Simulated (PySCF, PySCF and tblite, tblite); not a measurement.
# C₉H₁₀: conformers and averaged spectra, part 2 of 3

PySCF and tblite. Atoms count from 0.

## 9. Couplings, conformer 1: B3LYP/pcSseg-1+pcJ-1

What the job is given:

```
{"job": {"xc": "B3LYP", "basis": {"default": "pcSseg-1", "H": "pcJ-1"}, "nuclei": ["H", "F", "P", "Si", "B"], "kind": "j"}, "charge": 0, "multiplicity": 1}
C     -2.809160     0.120172    -0.260782
C     -2.371222    -0.442699     0.936072
C     -1.007576    -0.560386     1.197763
C     -0.051852    -0.120421     0.273829
C      1.393816    -0.265910     0.587021
C      2.404287     0.755847     0.131603
C      2.397880    -0.601822    -0.486728
C     -0.506952     0.444487    -0.926262
C     -1.868675     0.563369    -1.190401
H     -3.877446     0.213899    -0.469255
H     -3.096354    -0.794386     1.674244
H     -0.672788    -1.003834     2.139516
H      1.582119    -0.713767     1.567077
H      2.030200     1.598205    -0.457230
H      3.212597     1.014867     0.820516
H      2.017629    -0.706966    -1.506862
H      3.201786    -1.297992    -0.233485
H      0.210700     0.799284    -1.671162
H     -2.198793     1.007304    -2.132932
```

Standard output:

```text
coarse grid: 15976 points
cycle   1  E = -348.7942254777  dE =  1.353e+00  |g| = 4.550e-01  |ddm| = 3.963e+00
cycle   2  E = -348.7829976438  dE =  1.123e-02  |g| = 5.146e-01  |ddm| = 9.522e-01
cycle   3  E = -348.8542524026  dE = -7.125e-02  |g| = 3.182e-02  |ddm| = 5.193e-01
cycle   4  E = -348.8543825611  dE = -1.302e-04  |g| = 1.846e-02  |ddm| = 5.353e-02
cycle   5  E = -348.8544496770  dE = -6.712e-05  |g| = 9.160e-03  |ddm| = 2.778e-02
cycle   6  E = -348.8544710139  dE = -2.134e-05  |g| = 2.180e-03  |ddm| = 9.354e-03
cycle   7  E = -348.8544723130  dE = -1.299e-06  |g| = 2.361e-04  |ddm| = 2.200e-03
final grid: 154592 points
cycle   8  E = -348.9285807367  dE = -5.358e-05  |g| = 6.539e-03  |ddm| = 4.465e-02
cycle   9  E = -348.9285772087  dE =  3.528e-06  |g| = 7.527e-03  |ddm| = 1.303e-02
cycle  10  E = -348.9285921748  dE = -1.497e-05  |g| = 6.749e-04  |ddm| = 7.404e-03
cycle  11  E = -348.9285922485  dE = -7.372e-08  |g| = 4.409e-04  |ddm| = 1.194e-03
cycle  12  E = -348.9285923024  dE = -5.388e-08  |g| = 6.873e-05  |ddm| = 4.377e-04
cycle  13  E = -348.9285923033  dE = -9.164e-10  |g| = 3.324e-05  |ddm| = 9.406e-05
cycle  14  E = -348.9285923036  dE = -2.818e-10  |g| = 4.726e-06  |ddm| = 3.453e-05
converged SCF energy = -348.9285923036

Indirect spin-spin couplings (Hz)
  i      j    bonds     total        FC       PSO       DSO        SD
  9 H   10 H    3      8.280     8.520     0.198    -0.438         -
  9 H   11 H    4      0.771     1.086     1.461    -1.776         -
  9 H   12 H    6     -0.227    -0.034     0.879    -1.072         -
  9 H   14 H    7     -0.221    -0.072     0.710    -0.860         -
  9 H   16 H    7     -0.223    -0.073     0.709    -0.858         -
  9 H   17 H    4      0.704     1.009     1.417    -1.722         -
  9 H   18 H    3      8.162     8.396     0.189    -0.422         -
 10 H   11 H    3      8.500     8.715     0.066    -0.282         -
 10 H   17 H    5      0.356     0.675     1.443    -1.761         -
 10 H   18 H    4      0.914     1.238     1.504    -1.828         -
 11 H   14 H    5     -0.189    -0.104     0.422    -0.506         -
 11 H   16 H    5     -0.187    -0.105     0.407    -0.489         -
 11 H   17 H    4      1.621     1.950     1.519    -1.847         -
 11 H   18 H    5      0.324     0.648     1.471    -1.795         -
 12 H   13 H    3      5.322     5.636     2.247    -2.562         -
 12 H   14 H    3      9.669     9.672     0.052    -0.056         -
 12 H   15 H    3      5.293     5.608     2.246    -2.561         -
 12 H   16 H    3      9.686     9.689     0.053    -0.056         -
 12 H   17 H    4     -0.597    -0.356     1.444    -1.684         -
 12 H   18 H    5      0.352     0.568     1.091    -1.307         -
 13 H   14 H    2     -5.729    -5.621     2.685    -2.793         -
 13 H   15 H    3     10.672    10.697     0.171    -0.197         -
 13 H   16 H    3      7.013     7.364     2.346    -2.697         -
 14 H   15 H    3      7.049     7.401     2.348    -2.699         -
 14 H   16 H    3     10.621    10.693     0.360    -0.432         -
 14 H   17 H    5     -0.226    -0.103     0.857    -0.981         -
 15 H   16 H    2     -5.653    -5.544     2.688    -2.797         -
 15 H   17 H    5      0.152    -0.287    -2.131     2.571         -
 16 H   17 H    5     -0.220    -0.094     0.868    -0.994         -
 17 H   18 H    3      8.870     9.073    -0.061    -0.143         -
```

It took 43 s on 1 thread of Arm Neoverse V2, shared host; peak memory 1.3 GiB.

In short: HOMO -6.44 eV, LUMO -0.36 eV; dipole 0.54 D.

## 10. Couplings, conformer 2: B3LYP/pcSseg-1+pcJ-1

What the job is given:

```
{"job": {"xc": "B3LYP", "basis": {"default": "pcSseg-1", "H": "pcJ-1"}, "nuclei": ["H", "F", "P", "Si", "B"], "kind": "j"}, "charge": 0, "multiplicity": 1}
C      2.798700     0.328466    -0.205900
C      1.965163     1.381306    -0.581253
C      0.591655     1.177952    -0.699690
C      0.027813    -0.077949    -0.446442
C     -1.440655    -0.302768    -0.606274
C     -2.436302     0.558547     0.113866
C     -2.259166    -0.877404     0.512597
C      0.875190    -1.126526    -0.069852
C      2.249182    -0.927300     0.049644
H      3.875469     0.487373    -0.109434
H      2.387600     2.369458    -0.780461
H     -0.061160     2.005160    -0.991029
H     -1.733220    -0.619034    -1.615328
H     -2.043886     1.322776     0.790694
H     -3.350051     0.847540    -0.411387
H     -1.747044    -1.079522     1.457607
H     -3.049204    -1.591013     0.265938
H      0.444979    -2.110690     0.134253
H      2.895133    -1.757124     0.347470
```

Standard output:

```text
coarse grid: 15976 points
cycle   1  E = -348.7932870253  dE =  1.342e+00  |g| = 4.548e-01  |ddm| = 3.944e+00
cycle   2  E = -348.7813819210  dE =  1.191e-02  |g| = 5.170e-01  |ddm| = 9.831e-01
cycle   3  E = -348.8532419276  dE = -7.186e-02  |g| = 3.193e-02  |ddm| = 5.425e-01
cycle   4  E = -348.8533907004  dE = -1.488e-04  |g| = 1.683e-02  |ddm| = 4.714e-02
cycle   5  E = -348.8534448535  dE = -5.415e-05  |g| = 8.552e-03  |ddm| = 2.358e-02
cycle   6  E = -348.8534628829  dE = -1.803e-05  |g| = 2.436e-03  |ddm| = 9.574e-03
cycle   7  E = -348.8534645049  dE = -1.622e-06  |g| = 2.699e-04  |ddm| = 2.692e-03
final grid: 154592 points
cycle   8  E = -348.9277395749  dE = -4.843e-05  |g| = 6.263e-03  |ddm| = 3.365e-02
cycle   9  E = -348.9277361454  dE =  3.429e-06  |g| = 7.253e-03  |ddm| = 1.367e-02
cycle  10  E = -348.9277501038  dE = -1.396e-05  |g| = 6.614e-04  |ddm| = 7.694e-03
cycle  11  E = -348.9277501755  dE = -7.169e-08  |g| = 4.236e-04  |ddm| = 1.113e-03
cycle  12  E = -348.9277502246  dE = -4.912e-08  |g| = 6.954e-05  |ddm| = 4.370e-04
cycle  13  E = -348.9277502256  dE = -1.037e-09  |g| = 2.799e-05  |ddm| = 8.567e-05
cycle  14  E = -348.9277502258  dE = -1.936e-10  |g| = 2.973e-06  |ddm| = 2.793e-05
converged SCF energy = -348.9277502258

Indirect spin-spin couplings (Hz)
  i      j    bonds     total        FC       PSO       DSO        SD
  9 H   10 H    3      8.251     8.490     0.185    -0.424         -
  9 H   11 H    4      0.819     1.130     1.449    -1.760         -
  9 H   12 H    6     -1.319    -1.135     0.837    -1.021         -
  9 H   17 H    4      0.821     1.132     1.450    -1.761         -
  9 H   18 H    3      8.245     8.484     0.185    -0.424         -
 10 H   11 H    3      8.561     8.776     0.057    -0.272         -
 10 H   12 H    5      0.385     0.547     0.793    -0.954         -
 10 H   15 H    6     -0.164    -0.027     0.604    -0.741         -
 10 H   17 H    5      0.366     0.685     1.463    -1.782         -
 10 H   18 H    4      0.911     1.235     1.499    -1.823         -
 11 H   12 H    4     -1.350    -1.304     0.087    -0.134         -
 11 H   13 H    5      0.215    -0.024    -1.265     1.503         -
 11 H   17 H    4      1.443     1.758     1.533    -1.848         -
 11 H   18 H    5      0.367     0.686     1.463    -1.781         -
 12 H   13 H    3      5.749     6.061     2.304    -2.617         -
 12 H   14 H    3      9.989     9.999     0.084    -0.095         -
 12 H   15 H    3      5.751     6.063     2.304    -2.617         -
 12 H   16 H    3     10.000    10.010     0.085    -0.095         -
 12 H   17 H    4     -1.347    -1.303     0.075    -0.119         -
 12 H   18 H    5      0.384     0.545     0.790    -0.952         -
 13 H   14 H    2     -5.051    -4.930     2.707    -2.827         -
 13 H   15 H    3     10.613    10.638     0.098    -0.123         -
 13 H   16 H    3      5.991     6.334     2.329    -2.672         -
 13 H   18 H    6     -0.164    -0.027     0.607    -0.744         -
 14 H   15 H    3      6.001     6.344     2.330    -2.673         -
 14 H   16 H    3     10.014    10.080     0.360    -0.426         -
 15 H   16 H    2     -5.031    -4.911     2.708    -2.829         -
 15 H   17 H    5      0.215    -0.020    -1.248     1.483         -
 17 H   18 H    3      8.562     8.777     0.058    -0.272         -
```

Run time: 42 s. Hardware: 1 thread of Arm Neoverse V2, shared host; peak memory 1.2 GiB.

Key values: HOMO -6.74 eV, LUMO -0.38 eV; dipole 0.28 D.

## 11. Averages: properties at WP04/pcSseg-1 in chloroform

What the job is given:

```
{"job": {"study": "conf", "smiles": "c1ccc(C2CC2)cc1", "search": {"seed": 4723, "n_embed": 90, "ff_keep": 14, "window": 3.0, "nmax": 8, "temps": [150, 200, 250, 298.15, 400], "t_ref": 298.15, "order": 0.0005, "geom": true}, "level": {"nmr": {"xc": "WP04", "basis": "pcSseg-1", "solvent": "chloroform"}, "sp": {"xc": "CAM-B3LYP", "basis": "def2-SVPD", "solvent": "chloroform"}, "j": {"xc": "B3LYP", "basis": {"default": "pcSseg-1", "H": "pcJ-1"}, "nuclei": ["H", "F", "P", "Si", "B"], "top": 4}}, "kind": "conf"}, "charge": 0, "multiplicity": 1}
C     -2.809160     0.120172    -0.260782
C     -2.371222    -0.442699     0.936072
C     -1.007576    -0.560386     1.197763
C     -0.051852    -0.120421     0.273829
C      1.393816    -0.265910     0.587021
C      2.404287     0.755847     0.131603
C      2.397880    -0.601822    -0.486728
C     -0.506952     0.444487    -0.926262
C     -1.868675     0.563369    -1.190401
H     -3.877446     0.213899    -0.469255
H     -3.096354    -0.794386     1.674244
H     -0.672788    -1.003834     2.139516
H      1.582119    -0.713767     1.567077
H      2.030200     1.598205    -0.457230
H      3.212597     1.014867     0.820516
H      2.017629    -0.706966    -1.506862
H      3.201786    -1.297992    -0.233485
H      0.210700     0.799284    -1.671162
H     -2.198793     1.007304    -2.132932
```

Standard output:

```text
conformer  sym    E(xTB)   E(DFT)   G(298.15 K)  weight  dipole/D
    1     Cs      0.000    0.000    0.000   0.7145    0.705
    2     Cs      1.444    1.087    0.543   0.2855    0.382

mean shielding (ppm) by class
class atoms           150 K      200 K      250 K   298.15 K      400 K
  0 C  0             42.052     41.947     41.854     41.781     41.674
  1 C  1,8           39.158     39.173     39.186     39.197     39.212
  2 C  2,7           41.792     41.306     40.873     40.536     40.035
  3 C  3             21.032     21.146     21.248     21.328     21.446
  4 C  4             153.49    153.471    153.454    153.441    153.421
  5 C  5,6          157.921    158.444    158.909    159.272     159.81
  6 H  9             24.499     24.493     24.487     24.483     24.476
  7 H  10,18         24.408     24.403     24.399     24.396     24.392
  8 H  11,17         24.637     24.605     24.577     24.555     24.523
  9 H  12            29.887     29.863     29.843     29.826     29.802
 10 H  13,15         30.808     30.821     30.834     30.843     30.858
 11 H  14,16         30.481     30.499     30.516     30.529     30.548
```

The search (ETKDG and KDG, MMFF94s, GFN2-xTB) embedded 90 structures, kept 2 distinct ones after the force field and 2 after xTB; 2 were carried on (window 3.0 kcal/mol at the search's own energies). Energies: CAM-B3LYP/def2-SVPD in chloroform with D3(BJ).

Conformer by conformer (298 K):

```
no.  group  mirror pair  ΔE xTB  ΔE DFT    ΔG  weight (%)  μ (D)  C2–C3–C4–C5 (°)     A, B, C (GHz)
  1     Cs           no    0.00    0.00  0.00        71.4   0.70             -146  4.25, 1.11, 0.94
  2     Cs           no    1.44    1.09  0.54        28.6   0.38              -55  4.13, 1.13, 0.94
```

Energies in kcal/mol. ΔG holds xTB vibrations and rotation, symmetry numbers and mirror pairs.

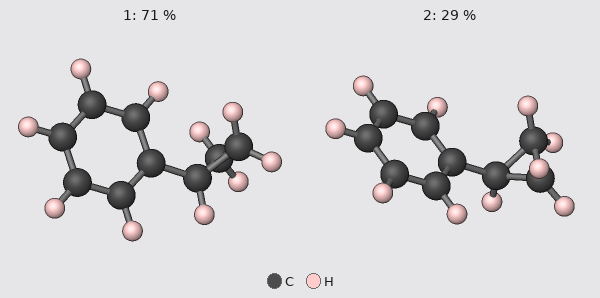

The conformers with their weights.

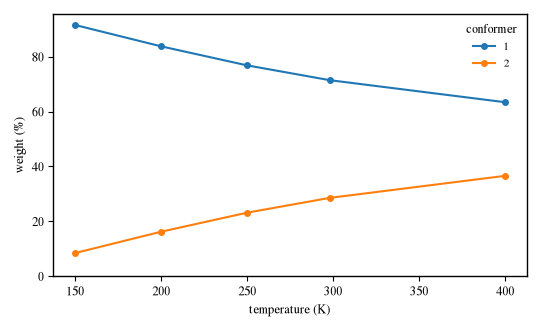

Weights against temperature.

Other ways of weighting, at the same temperature:

```
                                  scheme    1   2  mean μ (D)
                         DFT free energy   71  29        0.61
            DFT energy, symmetry counted   86  14        0.66
                        DFT energy alone   86  14        0.66
            xTB energy, symmetry counted   92   8        0.68
                         xTB free energy   82  18        0.65
                   lowest conformer only  100   0        0.70
                           equal weights   50  50        0.54
conformers found from three starts alone  100   0        0.70
```

Shifts against references run at the same level ($^{13}$C TMS 173.1, $^{1}$H TMS 31.55 ppm of shielding), by class of atoms, at 298 K:

| atoms | environment | no. 1 | no. 2 | average | measured |
| --- | --- | --- | --- | --- | --- |
| C3 | substituted aromatic carbon | 152.2 | 150.7 | 151.8 | – |
| C1, C8 | aromatic CH | 134.0 | 133.8 | 133.9 | – |
| C2, C7 | aromatic CH | 130.8 | 137.0 | 132.6 | – |
| C0 | aromatic CH | 131.0 | 132.3 | 131.3 | – |
| C4 | three-membered-ring carbon | 19.6 | 19.8 | 19.7 | 15.3 |
| C5, C6 | three-membered-ring carbon | 15.8 | 9.1 | 13.8 | 9.2 |
| H10, H18 | hydrogen on an aromatic CH | 7.14 | 7.19 | 7.15 | – |
| H9 | hydrogen on an aromatic CH | 7.04 | 7.12 | 7.06 | – |
| H11, H17 | hydrogen on an aromatic CH | 6.88 | 7.28 | 6.99 | – |
| H12 | hydrogen on a three-membered-ring carbon | 1.64 | 1.94 | 1.72 | 1.83 |
| H14, H16 | hydrogen on a three-membered-ring carbon | 1.09 | 0.85 | 1.02 | – |
| H13, H15 | hydrogen on a three-membered-ring carbon | 0.75 | 0.58 | 0.70 | – |

Measured: solution, not stated per compound (mostly CDCl3 or CCl4); Pretsch, Buehlmann, Badertscher, Structure Determination of Organic Compounds, 4th ed. (2009).

Couplings (Hz, B3LYP/pcSseg-1+pcJ-1; one pair named for each class, the eight largest averages at most for each number of bonds), from conformers that hold 100 % of the weight:

| pair | bonds | no. 1 | no. 2 | average |
| --- | --- | --- | --- | --- |
| H13–H14 | 2 | -5.7 | -5.0 | -5.5 |
| H13–H15 | 3 | 10.7 | 10.6 | 10.7 |
| H14–H16 | 3 | 10.6 | 10.0 | 10.4 |
| H12–H14 | 3 | 9.7 | 10.0 | 9.8 |
| H10–H11 | 3 | 8.7 | 8.6 | 8.7 |
| H9–H10 | 3 | 8.2 | 8.2 | 8.2 |
| H13–H16 | 3 | 7.0 | 6.0 | 6.7 |
| H12–H13 | 3 | 5.3 | 5.8 | 5.4 |
| H11–H17 | 4 | 1.6 | 1.4 | 1.6 |
| H10–H18 | 4 | 0.9 | 0.9 | 0.9 |
| H9–H11 | 4 | 0.7 | 0.8 | 0.8 |
| H11–H12 | 4 | -0.3 | -1.4 | -0.6 |

Effective distances for nuclear Overhauser effects, ⟨r⁻⁶⟩^(−1/6) as a mean over all pairs of two classes, so longer than the nearest pair where a class holds remote atoms (Å): H13···H14 2.05; H9···H10 2.49; H12···H14 2.49; H11···H12 2.71; H11···H13 2.71; H10···H11 2.77; H12···H13 3.11; H11···H14 4.06.

## 12. Shieldings, conformer 1: WP04/pcSseg-1

What the job is given:

```
{"job": {"xc": "WP04", "basis": "pcSseg-1", "kind": "nmr", "pop": false}, "charge": 0, "multiplicity": 1}
C     -2.809160     0.120172    -0.260782
C     -2.371222    -0.442699     0.936072
C     -1.007576    -0.560386     1.197763
C     -0.051852    -0.120421     0.273829
C      1.393816    -0.265910     0.587021
C      2.404287     0.755847     0.131603
C      2.397880    -0.601822    -0.486728
C     -0.506952     0.444487    -0.926262
C     -1.868675     0.563369    -1.190401
H     -3.877446     0.213899    -0.469255
H     -3.096354    -0.794386     1.674244
H     -0.672788    -1.003834     2.139516
H      1.582119    -0.713767     1.567077
H      2.030200     1.598205    -0.457230
H      3.212597     1.014867     0.820516
H      2.017629    -0.706966    -1.506862
H      3.201786    -1.297992    -0.233485
H      0.210700     0.799284    -1.671162
H     -2.198793     1.007304    -2.132932
```

Standard output:

```text
coarse grid: 15976 points
cycle   1  E = -357.5124435047  dE =  1.219e+00  |g| = 6.620e-01  |ddm| = 4.313e+00
cycle   2  E = -357.4731917713  dE =  3.925e-02  |g| = 7.749e-01  |ddm| = 1.607e+00
cycle   3  E = -357.6353721623  dE = -1.622e-01  |g| = 5.235e-02  |ddm| = 8.650e-01
cycle   4  E = -357.6356649488  dE = -2.928e-04  |g| = 3.534e-02  |ddm| = 9.261e-02
cycle   5  E = -357.6359622960  dE = -2.973e-04  |g| = 1.378e-02  |ddm| = 4.679e-02
cycle   6  E = -357.6360091280  dE = -4.683e-05  |g| = 5.051e-03  |ddm| = 1.597e-02
cycle   7  E = -357.6360159568  dE = -6.829e-06  |g| = 4.801e-04  |ddm| = 5.036e-03
final grid: 154592 points
cycle   8  E = -357.7190144768  dE = -7.423e-05  |g| = 8.869e-03  |ddm| = 6.737e-02
cycle   9  E = -357.7190062193  dE =  8.258e-06  |g| = 1.055e-02  |ddm| = 2.090e-02
cycle  10  E = -357.7190356840  dE = -2.946e-05  |g| = 1.125e-03  |ddm| = 1.161e-02
cycle  11  E = -357.7190359386  dE = -2.546e-07  |g| = 6.326e-04  |ddm| = 1.767e-03
cycle  12  E = -357.7190360509  dE = -1.123e-07  |g| = 1.034e-04  |ddm| = 6.223e-04
cycle  13  E = -357.7190360531  dE = -2.186e-09  |g| = 4.748e-05  |ddm| = 1.474e-04
cycle  14  E = -357.7190360537  dE = -5.712e-10  |g| = 4.039e-06  |ddm| = 4.978e-05
converged SCF energy = -357.7190360537

GIAO shielding tensors (ppm)
atom      isotropic    diamagn.    paramagn.     s11        s22        s33       span
  0 C       42.057     254.284    -212.226    -66.288     30.619    161.842    228.131
  1 C       39.548     254.397    -214.850    -70.956     28.757    160.841    231.797
  2 C       38.647     253.004    -214.358    -70.048     38.495    147.493    217.541
  3 C       21.674     256.485    -234.811    -69.578    -21.598    156.197    225.774
  4 C      152.995     247.246     -94.252    119.846    131.714    207.424     87.578
  5 C      157.203     255.605     -98.402    122.921    156.753    191.935     69.014
  6 C      156.815     255.568     -98.753    121.730    156.797    191.918     70.188
  7 C       46.562     255.823    -209.260    -60.803     34.597    165.893    226.695
  8 C       38.882     253.900    -215.018    -73.430     28.357    161.720    235.150
  9 H       24.644      28.869      -4.224     21.442     25.306     27.186      5.743
 10 H       24.561      29.572      -5.012     21.290     24.930     27.462      6.172
 11 H       24.488      33.800      -9.312     20.975     23.111     29.377      8.402
 12 H       30.075      33.285      -3.210     22.438     29.515     38.272     15.834
 13 H       30.849      32.897      -2.048     25.111     29.894     37.540     12.429
 14 H       30.559      29.536       1.023     24.961     27.065     39.651     14.690
 15 H       30.890      32.879      -1.988     25.186     29.958     37.528     12.343
 16 H       30.560      29.565       0.995     24.989     27.046     39.645     14.657
 17 H       25.227      35.513     -10.286     20.712     22.840     32.129     11.417
 18 H       24.570      30.532      -5.962     21.143     24.677     27.891      6.749
```

It took 24 s on 1 thread of Arm Neoverse V2, shared host; peak memory 1.2 GiB.

Key values: HOMO -7.78 eV, LUMO -2.22 eV; dipole 0.54 D.

## 13. Single-point energy, conformer 1: BP86/cc-pVDZ

Changed since step 12:

```diff
@@ -1,2 +1,2 @@
-{"job": {"xc": "WP04", "basis": "pcSseg-1", "kind": "nmr", "pop": false}, "charge": 0, "multiplicity": 1}
+{"job": {"xc": "BP86", "basis": "cc-pVDZ", "kind": "sp"}, "charge": 0, "multiplicity": 1}
 C     -2.809160     0.120172    -0.260782
```

Standard output:

```text
coarse grid: 15976 points
cycle   1  E = -348.8382851323  dE =  1.147e+00  |g| = 5.577e-01  |ddm| = 9.146e+00
cycle   2  E = -348.7536200715  dE =  8.467e-02  |g| = 7.986e-01  |ddm| = 2.844e+00
cycle   3  E = -348.9328544021  dE = -1.792e-01  |g| = 5.090e-02  |ddm| = 1.539e+00
cycle   4  E = -348.9332299564  dE = -3.756e-04  |g| = 3.282e-02  |ddm| = 1.346e-01
cycle   5  E = -348.9334970519  dE = -2.671e-04  |g| = 1.306e-02  |ddm| = 6.826e-02
cycle   6  E = -348.9335386551  dE = -4.160e-05  |g| = 5.427e-03  |ddm| = 2.497e-02
cycle   7  E = -348.9335468572  dE = -8.202e-06  |g| = 6.281e-04  |ddm| = 8.795e-03
final grid: 154592 points
cycle   8  E = -348.9553890322  dE = -5.211e-05  |g| = 7.800e-03  |ddm| = 1.116e-01
cycle   9  E = -348.9553691026  dE =  1.993e-05  |g| = 1.130e-02  |ddm| = 3.673e-02
cycle  10  E = -348.9554046708  dE = -3.557e-05  |g| = 1.883e-03  |ddm| = 2.182e-02
cycle  11  E = -348.9554057704  dE = -1.100e-06  |g| = 4.407e-04  |ddm| = 3.497e-03
cycle  12  E = -348.9554058007  dE = -3.027e-08  |g| = 6.498e-05  |ddm| = 7.147e-04
cycle  13  E = -348.9554058016  dE = -8.953e-10  |g| = 3.354e-05  |ddm| = 1.638e-04
cycle  14  E = -348.9554058019  dE = -2.916e-10  |g| = 3.941e-06  |ddm| = 5.602e-05
converged SCF energy = -348.9554058019
```

Run time: 23 s. Hardware: 1 thread of Arm Neoverse V2, shared host; peak memory 0.7 GiB.

This run: HOMO -5.63 eV, LUMO -1.00 eV; dipole 0.58 D.

(Part 2 of 3 ends here.)
